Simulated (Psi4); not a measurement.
# N2 (nitrogen): wB97X/def2-TZVPPD

What is the vertical ionisation energy of N2 (nitrogen) at wB97X/def2-TZVPPD? 

Program for the calculation: Psi4 1.11.

**What was measured.**

NIST CCCBDB quotes, for the gas: vertical ionisation energy 15.58 eV.

The results are compared with them further down.

## 1. The structure to begin with

N2: 2 atoms, total charge 0, spin state singlet. SMILES: `N#N`. The shape is that of a PBE0-D4/def2-TZVP optimisation.

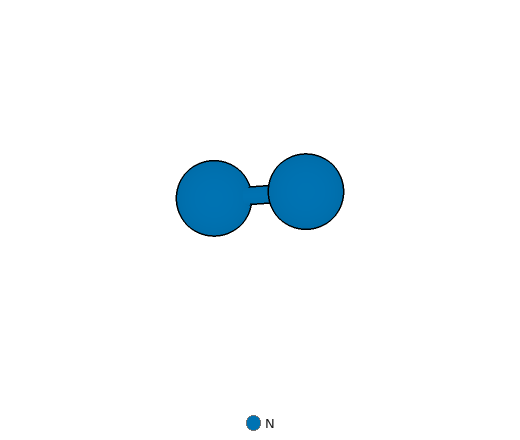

The structure, seen from a chosen angle (nitrogen blue).

## 2. A single-point energy at wB97X/def2-TZVPPD

Input file calc.inp:

```
memory 1.6 GB

molecule m {
  N      0.465500    -0.150300     0.239800
  N     -0.465500     0.150300    -0.239800
  units angstrom
  symmetry c1
}

set basis def2-TZVPPD
set puream true
set e_convergence 1e-09
set d_convergence 1e-08
set scf_type pk
set dft_radial_points 99
set dft_spherical_points 590

E, wfn = energy('wb97x', return_wfn=True)
```

The run is started by

```sh
$ psi4 -n 1 calc.inp calc.out
```

calc.out:

```text
[...]
  Running in c1 symmetry.
[...]
  Nuclear repulsion =   23.798341769446306
[...]
  Multiplicity = 1
[...]
  Nalpha       = 7
  Nbeta        = 7
[...]
    Number of basis functions: 74
[...]
   @RKS iter   1:  -109.52550601363620   -7.16180e-01   3.15169e-03 DIIS/ADIIS
[...]
   @RKS iter   8:  -109.54513028168557   -4.78906e-12   3.41218e-09 DIIS
[...]
    Orbital Energies [Eh]
    ---------------------
    Doubly Occupied:
       1A    -14.495468     2A    -14.493613     3A     -1.258293
       4A     -0.671207     5A     -0.582796     6A     -0.582796
       7A     -0.546938
[...]
  @RKS Final Energy:  -109.54513028168557
   => Energetics <=
    Nuclear Repulsion Energy =             23.7983417694463064
    One-Electron Energy =                -194.8846847154781585
    Two-Electron Energy =                  71.2901094758423000
    DFT Exchange-Correlation Energy =      -9.7488968114960066
    Empirical Dispersion Energy =           0.0000000000000000
    VV10 Nonlocal Energy =                  0.0000000000000000
    Total Energy =                       -109.5451302816855730
[...]
 Multipole Moments:
 ------------------------------------------------------------------------------------
     Multipole            Electronic (a.u.)      Nuclear  (a.u.)        Total (a.u.)
 ------------------------------------------------------------------------------------
 L = 1.  Multiply by 2.5417464519 to convert [e a0] to [Debye]
 Dipole X            :         -0.0000000            0.0000000           -0.0000000
 Dipole Y            :          0.0000000            0.0000000            0.0000000
 Dipole Z            :         -0.0000000            0.0000000           -0.0000000
 Magnitude           :                                                    0.0000000
[...]
```

Run time: 9.9 s. Hardware: 1 thread of Intel Xeon Platinum 8259CL at 2.50GHz (Skylake/Cascade Lake), shared host; peak memory 0.52 GiB.

## 3. The doublet cation at the same level

Input file calc.dat:

```
memory 1600 MB

molecule molecule1 {
  1 2
  N      0.465500    -0.150300     0.239800
  N     -0.465500     0.150300    -0.239800
  symmetry c1
}

set globals {
  basis                def2-TZVPPD
  reference            uks
  puream               true
  e_convergence        1e-09
  d_convergence        1e-08
  scf_type             pk
  dft_radial_points    99
  dft_spherical_points 590
  maxiter              100
}

E, wfn = energy("wb97x", return_wfn=True)
oeprop(wfn, "MULLIKEN_CHARGES", "QUADRUPOLE", "WIBERG_LOWDIN_INDICES")
print_variables()
```

The run is started by

```sh
$ psi4 calc.dat calc.out -n 1
```

calc.out, cut to the lines that bear on the results:

```text
[...]
  Running in c1 symmetry.
[...]
  Nuclear repulsion =   23.798341769446306
[...]
  Multiplicity = 2
[...]
  Nalpha       = 7
  Nbeta        = 6
[...]
    Number of basis functions: 74
[...]
   @UKS iter   1:  -108.93635065377434   -1.27024e-01   2.39345e-03 DIIS/ADIIS
[...]
   @UKS iter   9:  -108.95998395061898   -2.31637e-12   1.20293e-09 DIIS
[...]
   @S^2 Observed:                7.541952283E-01
[...]
  @UKS Final Energy:  -108.95998395061898
   => Energetics <=
    Nuclear Repulsion Energy =             23.7983417694463064
    One-Electron Energy =                -188.6826681555841674
    Two-Electron Energy =                  65.4561247059019991
    DFT Exchange-Correlation Energy =      -9.5317822703831112
    Empirical Dispersion Energy =           0.0000000000000000
    VV10 Nonlocal Energy =                  0.0000000000000000
    Total Energy =                       -108.9599839506189767
[...]
 Multipole Moments:
 ------------------------------------------------------------------------------------
     Multipole            Electronic (a.u.)      Nuclear  (a.u.)        Total (a.u.)
 ------------------------------------------------------------------------------------
 L = 1.  Multiply by 2.5417464519 to convert [e a0] to [Debye]
 Dipole X            :         -0.0000000            0.0000000           -0.0000000
 Dipole Y            :          0.0000000            0.0000000            0.0000000
 Dipole Z            :          0.0000000            0.0000000            0.0000000
 Magnitude           :                                                    0.0000000
 L = 2.  Multiply by 1.3450342976 to convert [e a0^2] to [Debye ang]
 Quadrupole XX       :        -19.1548055           14.8377077           -4.3170978
 Quadrupole XY       :         -0.0000000            0.0000000           -0.0000000
[...]
  Mulliken Charges: (a.u.)
   Center  Symbol    Alpha    Beta     Spin     Total
       1     N     3.50000  3.00000  0.50000  0.50000
       2     N     3.50000  3.00000  0.50000  0.50000
   Total alpha =  7.00000, Total beta =  6.00000, Total charge =  1.00000
  Wiberg Bond Indices using Orthogonal Lowdin Orbitals:
  Total Bond Index:
  Irrep: 1 Size: 2 x 2
                 1                   2
[...]
```

It took 12 s on 1 thread of Intel Xeon Platinum 8259CL at 2.50GHz (Skylake/Cascade Lake), shared host; peak memory 0.52 GiB.

## 4. What came out

Level: wB97X/def2-TZVPPD.

| quantity | value |
| --- | --- |
| singlet N2: total energy | -109.54513 Eh |
| singlet N2: dipole moment | 0.00 D |
| singlet N2: HOMO energy | -14.88 eV |
| singlet N2: LUMO energy | 2.03 eV |
| singlet N2: HOMO–LUMO gap | 16.91 eV |
| doublet cation: total energy | -108.95998 Eh |
| doublet cation: HOMO energy (highest over α and β) | -26.79 eV |
| doublet cation: LUMO energy (lowest over α and β) | -16.99 eV |
| doublet cation: ⟨S²⟩ | 0.754 |
| vertical ionisation energy (to the doublet cation) | 15.923 eV |

In words: The vertical ionisation energy comes to 15.92 eV (1536 kJ/mol). The negative HOMO energy of the first species, 14.88 eV, lies 1.04 eV below that difference. The measured vertical value is 15.58 eV (NIST CCCBDB): this level is 0.34 eV (2.2 %) too high.
